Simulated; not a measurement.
C$_{4}$H$_{2}$AlF: single-point calculation

C$_{4}$H$_{2}$AlF, computed with RKS PBEsol-d4/def2-TZVP.

The geometry was changed on purpose from one at this level: PBE0-D4/def2-TZVP. Figures and captions count atoms from 1; the log counts them from 0 in places.

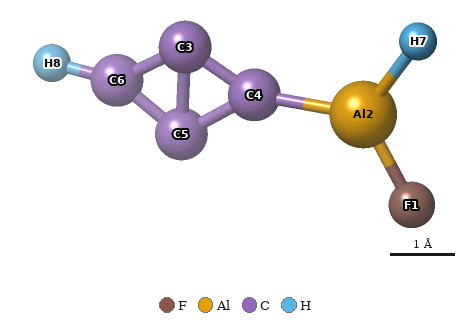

*The structure (ball-and-stick view, seen at a tilt; atoms are numbered from 1 in the order of the input). Sticks mark near contacts.*

Bond lengths as drawn: Al–C 1.85 Å, Al–F 1.65 Å, Al–H 1.71 Å, C–C 1.33 to 1.51 Å and C–H 1.10 Å.

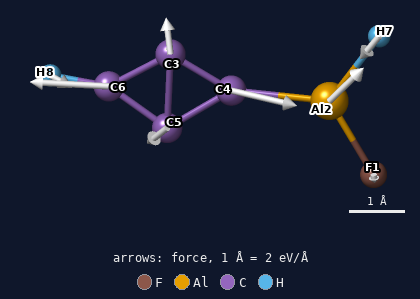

*Forces on the atoms as white arrows (ball-and-stick view, seen at a tilt; atoms are numbered from 1 in the order of the input).*

The largest act on C6 (2.94 eV/Å); C4 (2.62 eV/Å); Al2 (2.04 eV/Å); C5 (1.41 eV/Å), among others. The geometry is not a stationary point of this energy.

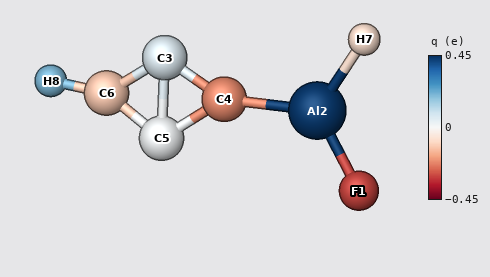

*Mulliken charges, as the colour of each atom (ball-and-stick view, seen at a tilt; atoms are numbered from 1 in the order of the input).*

By element: F −0.30, Al +0.43, C −0.21 to +0.06 and H −0.07 to +0.20 e.

The input that produced these results follows, with the program's output.

## The input
```yaml
crystal:
  periodic: [false, false, false]
  atoms:
    - {symbol: F, position_ang: [-1.610149, -2.180060, -1.539062]}
    - {symbol: Al, position_ang: [-0.191318, -1.742143, -0.826646]}
    - {symbol: C, position_ang: [0.776748, 0.744066, 0.684105]}
    - {symbol: C, position_ang: [0.050186, -0.062027, -0.086755]}
    - {symbol: C, position_ang: [-0.621146, 1.159978, 0.274481]}
    - {symbol: C, position_ang: [0.194830, 2.006893, 0.894074]}
    - {symbol: H, position_ang: [1.020674, -2.947508, -0.767757]}
    - {symbol: H, position_ang: [0.429279, 2.967401, 1.386772]}
basis:
  gaussian: {orbitals: def2-TZVP, fitting: {mean_field: cc-pVTZ-jkfit}}
hamiltonian: {xc: {name: PBEsol}, dispersion: d4}
scf: {lower_state_search: full}
output: {forces: true}
```

Command:
```bash
dft run in.yaml --threads 2 --pin off --events-out ev --progress --plain --max-ram 4352MiB
```

## Output
```
Functional definition: PBEsol
  name "PBEsol"
  cite "Perdew et al., Phys. Rev. Lett. 100, 136406 (2008) doi:10.1103/PhysRevLett.100.136406"
  cite "Perdew, Burke & Ernzerhof, Phys. Rev. Lett. 77, 3865 (1996) doi:10.1103/PhysRevLett.77.3865"
  parent pbesol
  exchange = pbesol_x
  correlation = pbesol_c
576 factors; integrals over basis functions are off by at most 8.4e-1 eV
mean field evaluation 1: about -13430.9247 eV, gradient 7.3e1 eV
mean field evaluation 2: about -13430.9239 eV, gradient 7.3e1 eV
mean field evaluation 4: about -13441.6081 eV, gradient 1.7e1 eV
mean field evaluation 8: about -13442.6809 eV, gradient 1.1e0 eV
mean field evaluation 16: about -13442.6839 eV, gradient 9.1e-5 eV
mean field -13442.68394220 eV, -494.0095230976 hartree, gradient 2.4e-5 eV, S^2 0.000000; 1 other end points of the search recorded, 0 dependent functions left out
the calculation of the forces begins
reference -13442.68398599 eV, -494.0095247068 hartree; 24, 24 occupied and 180, 180 virtual orbitals, 576 factors
Total energy: -13442.74448853 eV, -494.0117481339 hartree
Atom 0 at    -1.610149    -2.180060    -1.539062 Å, force    -0.324369     0.066960    -0.152518 eV/Å
Atom 1 at    -0.191318    -1.742143    -0.826646 Å, force     1.246933    -1.620159     0.038935 eV/Å
Atom 2 at     0.776748     0.744066     0.684105 Å, force     1.376016     0.155508    -0.034378 eV/Å
Atom 3 at     0.050186    -0.062027    -0.086755 Å, force    -0.610860    -2.451036    -0.687808 eV/Å
Atom 4 at    -0.621146     1.159978     0.274481 Å, force    -0.618068     1.199963    -0.409261 eV/Å
Atom 5 at     0.194830     2.006893     0.894074 Å, force     0.276437     2.435601     1.627543 eV/Å
Atom 6 at     1.020674    -2.947508    -0.767757 Å, force    -0.869254     0.948499    -0.063573 eV/Å
Atom 7 at     0.429279     2.967401     1.386772 Å, force    -0.476835    -0.735336    -0.318941 eV/Å
Dipole moment:     0.221929     0.503166     0.293847 e Å
```

## Results in brief

- outcome: converged
- total energy: −13442.7445 eV
- mean-field energy: −13442.6840 eV
- dispersion energy: −0.0605 eV
- SCF solution under orbital rotations: stable
- largest force (length of the vector): 2.942 eV/Å
- dipole moment: 2.99 D
- hardware: 2 threads of Arm Neoverse V1, 23 GiB of memory available, shared host
- wall time: 3.3 s (CPU time 6.2 s)
- peak memory: 0.41 GiB
